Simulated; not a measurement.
# The substitutional impurity Ni_Al in Al3GaN4 (Pm) at charge 0, part 2 of 2

Wanted: the geometry of Ni_Al at charge 0 in Al3GaN4 (Pm), and the states that it brings. We take a cell of 96 host atoms with 1 Al taken out and 1 Ni put in.

Plane-wave PAW DFT, PBEsol; relaxation and single points of a defect supercell.

So far: The structure; Relaxing the atoms, PBEsol.

## (2) Relaxing the atoms, PBEsol (continued)

Level of this step: plane-wave PAW DFT, PBEsol; relaxation of all atoms of a defect supercell.

Relaxation path:

```csv
step,energy less that of the first step (eV),largest force component (eV/Å)
1,0.0000,1.8021
2,-1.7126,1.0366
3,-2.5509,0.1505
4,-2.5534,0.0123
5,-2.5534,0.0121
```

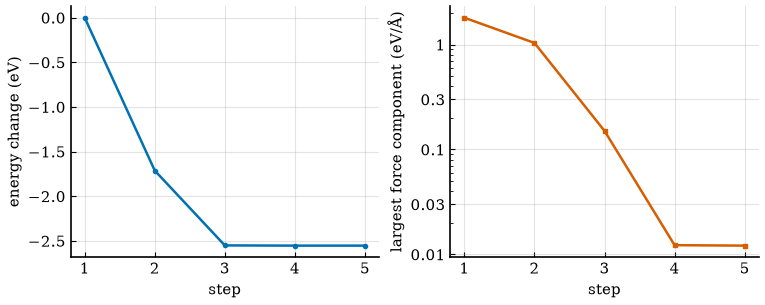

Energy and largest force along the relaxation.

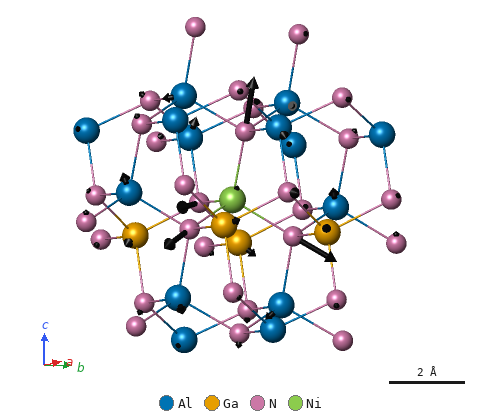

Displacements in the relaxation from the typed sites near the centre, exaggerated, the mean shift taken out; the longest in the cell stands for 0.04 Å.

The atoms that moved most (Å, from the sites as typed, ahead of the random displacement, the mean shift of all atoms taken out):

```csv
atom,dx,dy,dz,length
N78,0.013,-0.001,0.042,0.044
N85,0.016,0.030,-0.019,0.039
N69,0.015,-0.029,-0.017,0.037
N23,-0.035,0.000,-0.003,0.035
N71,0.012,0.000,-0.001,0.012
Al18,0.012,0.000,-0.001,0.012
Al25,0.006,0.000,0.010,0.012
Al50,-0.006,-0.001,0.010,0.012
```

The largest force component ends at 0.0121 eV/Å, within the tolerance of 0.02 eV/Å. The energy fell by 2.55 eV, counted from the randomly displaced start.

Neighbours of Ni66 at the end:

```csv
atom,distance (Å)
N23,1.932
N69,1.934
N85,1.935
N78,1.942
Al73,3.095
Ga84,3.102
Ga68,3.102
Al25,3.103
Al91,3.113
Al75,3.114
Ga36,3.115
Ga20,3.116
Al82,3.130
Al50,3.132
Al83,3.150
Al67,3.150
```

## (3) Single point on the relaxed structure

The relaxed structure is kept and the sampling changed to a 2×2×2 shifted mesh. This run also reports how far each state near the gap is spread, and the spin density at the nuclei.

The sampling is now a 2×2×2 shifted mesh.

Contents of q0_M3.point/input.yaml:

```yaml
crystal:
  checkpoint: "../q0_M3.relax.run"
  host: checkpoint
basis:
  ecutwfc: 420
  xc_grid: 2
hamiltonian:
  xc: pbesol
kpoints:
  mp_grid: { grid: [2, 2, 2], shift: [0.5, 0.5, 0.5] }
magnetization:
  spin_polarized: true
  initial_magnetization: 3
  spin_locking: { lock_magnetization: hard }
scf:
  occupations: { method: fermi_dirac, width: 0.01 }
  max_iter: 80
output:
  forces: true
  eigenvalues: true
  charged_corrections:
    epsilon: [4.99, 4.79, 4.8]
    static_epsilon: [9.98, 8.63, 8.67]
    defect_position: [0.50046, 0.5, 0.417403]
  eigenstates: { localisation: true }
  populations: true
  efg: {}
checkpoint:
  read: "../q0_M3.relax.run"
  write: "../q0_M3.point.run"
  compress: false
  write_wavefunctions: false
  write_every: 100000
```

Started as:

```bash
dft run input.yaml --threads 4 --pin off --max-ram 14131MiB --backend cpu --events-out ev --progress --plain --runs-dir out
```

Numbers of over 12 decimals in the logs are rounded to 6 here.

The program printed:

```text
[...]
crystal.checkpoint: the structure is that of <dir>, a `relax` run, at its step 5: its result, under pbesol at a charge of 0 e; 96 atoms read, 1 with a starting moment; crystal.structure_sha256 for this input is
[...]
Crystal: 96 atoms, lattice volume = 1026.364 Å³
Basis set: ecut = 420 eV, 20007 PW (Γ), exchange–correlation on 144×128×150 points (8 copies of the dense FFT grid, shifted against one another)
Bands: 357, of which v1, the nominal top of the filled ones, is band 260 counted from 1 (259 counted from 0)
Symmetry: 1 space group operations
[...]
k-points: 4 of 8 (time reversal used)
[...]
Starting moments: Σ|m| = 3 μB on 1 of 96 sites; this step starts from the density that it was given
[...]
SCF iter   6: F=-87363.454652 eV  HF=-87363.454652 eV  |F-HF|=1.98e-9  |Δ(HF+E_count)|=   1.40e-8  Δρ=1.21e-6 (↑8.32e-7 ↓1.21e-6)  dr2=1.72e-8  dr2_m=3.89e-9  M=3.000 μB ∫|m|=3.063 μB  ethr=1.93e-11  ⟨swp⟩=5.2  Hψ=8503  notcnv=0
SCF 1 converged in 6 iterations: F = -87363.454652 eV  dr2 = 1.72e-8
[...]
SCF converged after 6 iterations
Stability checked in part: among states of this total moment the steps that led to this state did not find it unstable. No probe was made; neither looks for a lower state of another moment (fixed_total_moment; see scf.lower_state_search)
Magnetization: 3.0000 μB (261.0000 up, 258.0000 down)
Absolute magnetization: 3.0628 μB (∫|ρ↑−ρ↓|, with the PAW one-centre terms)
[...]
Per-site moments (μB) at R_I (Å): [(-5.54463012726875e-5, 0.775709), (0.000228315, 0.781576), (-5.382414165965298e-6, 0.781911), [... 93 left out ...]
Free energy (F): -87363.454652 eV
[...]
Internal energy: -87363.454652 eV  (E = F + TS)
E sigma→0 (E₀):  -87363.454652 eV
Fermi energy:    8.708215 (↑ 10.112855, ↓ 8.598747) eV
[...]
--- Forces (eV/Å), atoms counted from 1 ---
  atom   1  Al     0.00112745     0.00584118    -0.00312423
  atom   2  Al    -0.00812268     0.00307770     0.00173592
  [... 20 atoms left out ...]
  atom  23  N     -0.01324765    -0.00466944    -0.00836908
  [... 1 atom left out ...]
  atom  25  Al     0.00145391     0.00080879    -0.00353662
  [... 10 atoms left out ...]
  atom  36  Ga     0.00351534    -0.00003468    -0.00204215
  [... 29 atoms left out ...]
  atom  66  Ni    -0.01083252    -0.00207941     0.00259955
  [... 1 atom left out ...]
  atom  68  Ga    -0.00210165     0.01069981    -0.00155939
  atom  69  N     -0.00452078    -0.00210229    -0.00159838
  [... 3 atoms left out ...]
  atom  73  Al    -0.00416127    -0.00065538     0.00355299
  [... 4 atoms left out ...]
  atom  78  N      0.00799618     0.00671061    -0.00067713
  [... 5 atoms left out ...]
  atom  84  Ga    -0.00249415    -0.00095241     0.00146407
  atom  85  N     -0.00481330    -0.00252033     0.00861024
  [... 11 atoms left out ...]
  max |Σ_I F_I| component: 1.59e-4 eV/Å
--- PAW observables at the nuclei: V_zz in 10²¹ V/m², potentials from the cell's mean, atoms counted from 1 ---
  [... 44 lines on atoms farther from the defect left out ...]
  atom  23  N  V_zz =    -2.048573   η = 0.5562   by run symmetry: allowed
            electrostatic potential = -516.199260 V   contact ρ = 1404.043876 e/Å³   contact ρ_s (e/Å³): all electrons +0.534790, valence +0.784442
  [... 2 lines on atoms farther from the defect left out ...]
  atom  25  Al V_zz =    +0.513342   η = 0.7290   by run symmetry: allowed
[...]
atom  36  Ga V_zz =    +1.522197   η = 0.2406   by run symmetry: allowed
[...]
atom  66  Ni V_zz =    -1.707662   η = 0.2565   by run symmetry: allowed
[...]
atom  68  Ga V_zz =    +1.252505   η = 0.4825   by run symmetry: allowed
[...]
atom  69  N  V_zz =    -2.031416   η = 0.9915   by run symmetry: allowed
[...]
atom  73  Al V_zz =    +0.527933   η = 0.2749   by run symmetry: allowed
[...]
atom  78  N  V_zz =    +2.443936   η = 0.0889   by run symmetry: allowed
[...]
atom  84  Ga V_zz =    +1.256767   η = 0.5466   by run symmetry: allowed
[...]
atom  85  N  V_zz =    -2.034348   η = 0.9889   by run symmetry: allowed
[...]
--- Band table (eV; the first three rows and the last of 8) ---
[...]
[... further k-points left out ...]
--- Löwdin populations: 96 sites ---
  site symbol       q [e]    m [muB]
     0     Al      1.9145    -0.0002
     1     Al      1.9129     0.0002
  [... 20 atoms left out ...]
    22      N      5.8222     0.2962
  [... 1 atom left out ...]
    24     Al      1.9304     0.0017
  [... 10 atoms left out ...]
    35     Ga     12.2934     0.0004
  [... 29 atoms left out ...]
    65     Ni     16.8094     1.5451
  [... 1 atom left out ...]
    67     Ga     12.2939    -0.0002
    68      N      5.8906     0.2980
  [... 3 atoms left out ...]
    72     Al      1.9304     0.0024
  [... 4 atoms left out ...]
    77      N      5.9625     0.2903
  [... 5 atoms left out ...]
    83     Ga     12.2939    -0.0002
    84      N      5.8908     0.2977
  [... 11 atoms left out ...]
  spilling = 0.005449 (of n_electrons = 519.000000)
```

Elapsed: 1.7 min, on 4 threads of Intel Xeon 6975P-C (Granite Rapids), shared host; peak memory 7 GiB.

In the SCF lines HF is the Harris–Foulkes energy and dr2 the Hartree energy of the density residual, in eV; the loop may stop once dr2 is under the threshold and the program's other checks hold. Hψ counts applications of the Hamiltonian.

Under PBEsol at a 2×2×2 shifted mesh the largest force component on this structure is 0.01 eV/Å.

States next to the filling edge at the first k-point, on the run's own zero (eigenstates.tsv). The participation number counts the atoms that a state is spread over, of 96; bands count from 0.

```csv
spin,band,energy (eV),occupation,participation,largest share on,share
down,252,7.361,1.00,45.4,N31,0.05
down,253,7.391,1.00,55.3,N39,0.03
down,254,7.547,1.00,56.7,N87,0.03
down,255,7.558,1.00,49.2,N79,0.04
down,256,7.968,1.00,2.9,Ni66,0.58
down,257,7.994,1.00,3.2,Ni66,0.55
down,258,9.202,0.00,3.1,Ni66,0.55
down,259,9.230,0.00,3.2,Ni66,0.53
down,260,9.419,0.00,3.0,Ni66,0.55
down,261,12.030,0.00,85.0,N31,0.02
down,262,12.524,0.00,85.9,Al18,0.02
up,255,7.456,1.00,29.5,Ni66,0.13
up,256,7.512,1.00,56.1,N47,0.03
up,257,7.551,1.00,46.9,Ni66,0.06
up,258,8.020,1.00,6.7,Ni66,0.30
up,259,8.082,1.00,7.3,Ni66,0.28
up,260,8.217,1.00,6.2,Ni66,0.31
up,261,12.006,0.00,85.2,N71,0.02
up,262,12.506,0.00,86.4,Al18,0.02
up,263,12.783,0.00,86.8,Ga12,0.02
up,264,12.941,0.00,91.5,Al3,0.02
up,265,13.038,0.00,81.3,Ga36,0.02
```

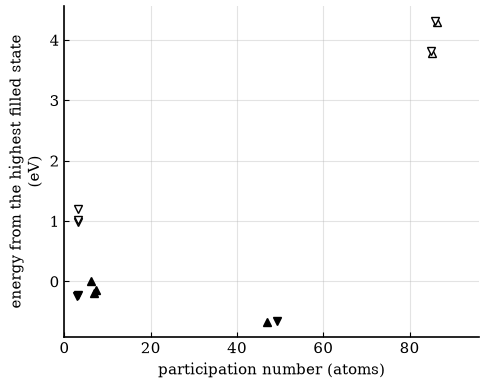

States next to the filling edge at the first k-point: energy against spread. Filled marks are occupied, open marks empty; triangles up and down are the spins.

Under PBEsol at the first k-point of a 2×2×2 shifted mesh, the highest filled state is spin up, spread over 6 of 96 atoms, and the lowest empty one, 0.98 eV above it, is spin down, spread over 3 of 96 atoms.

Valence electrons by atom (Löwdin), nearest atoms first, with the excess over far atoms of the same element, which can also hold differences between inequivalent host sites (the log counts sites from 0):

```csv
atom,distance from the centre (Å),electrons,excess
Ni66,0.01,16.809,-
N85,1.93,5.891,-0.041
N23,1.93,5.822,-0.110
N69,1.93,5.891,-0.041
N78,1.95,5.963,0.031
Al73,3.10,1.930,0.014
Ga84,3.10,12.294,0.014
Ga68,3.10,12.294,0.014
```

The largest moments in the atoms' spheres: Ni66 1.56, N69 0.18, N85 0.18, N23 0.18, N78 0.18, N53 0.02 μB.

Contact couplings A = (2/3) μ0 ge μB gN μN ρs / (2S h), for each element's most abundant magnetic isotope:

```csv
atom,isotope,distance from the centre (Å),contact spin density (e/Å³),A (MHz)
Ni66,61Ni,0.01,-2.18,43.1
N23,14N,1.93,0.535,8.5
N69,14N,1.93,0.445,7.1
N85,14N,1.93,0.443,7.1
N78,14N,1.95,0.394,6.3
Al50,27Al,3.13,0.0514,3.0
Al82,27Al,3.13,0.0513,3.0
Al67,27Al,3.15,0.0415,2.4
Al83,27Al,3.14,0.0413,2.4
Al91,27Al,3.12,0.0384,2.2
```

## (4) Outcome

* charge: 0
* total moment: 3.00 μB, locked in the input
* energy gained in the first finished relaxation of this state as set up: 2.55 eV, from the randomly displaced start
* largest displacement from the ideal sites: 0.04 Å
* neighbours of Ni66: N 1.93, N 1.93, N 1.93, N 1.94, Al 3.10, Ga 3.10, Ga 3.10, Al 3.10, Al 3.11, Al 3.11, Ga 3.12, Ga 3.12, Al 3.13, Al 3.13 Å
* move of Ni66 off its site: 0.00 Å
* highest filled state at the first k-point: spin up, spread over 6 of 96 atoms
* lowest empty state at the first k-point: 0.98 eV above it, spin down, spread over 3 of 96 atoms
* largest moment in an atom's sphere: 1.56 μB on Ni66
* largest contact hyperfine coupling: 43 MHz (61Ni, Ni66)

At charge 0 the cell relaxes by 2.55 eV from its start (a figure that depends in part on that start) in its first finished relaxation; after the last one (PBEsol) atoms stand up to 0.04 Å from the ideal sites; at the first k-point the highest filled state is spread over 6 of 96 atoms and the lowest empty one lies 0.98 eV above it. place-levels (PBEsol) holds charge 0 at 3 μB (lowest) and 1 μB (0.43 eV over the lowest), and puts (+1/0) at 0.24 eV and (0/−1) at 1.91 eV above the valence top, with a gap of 3.48 eV. The energy fell by 2.553 eV from the randomly displaced start; against the sites as typed, N78 ends farthest off, by 0.04 Å, once the mean shift is taken out. What this leaves open: PBEsol makes the gap too small and tends to spread out bound carriers.

[Logs are printed without paths, hosts, clocks, repeated set-up lines and the standing remarks that a program may print on its own settings, such as how far it seeks lower states.]

[Hosts, paths, dates, database ids (printed as entryN), source tags and the programs' standing remarks are cut or masked in the printed files.]

[A defect's name tells the site on which it was built; relaxed atoms can leave that site.]

[For some hosts the program warned that the k-mesh of the response run may be too coarse for force constants and the static dielectric constant; such warnings are not shown here.]
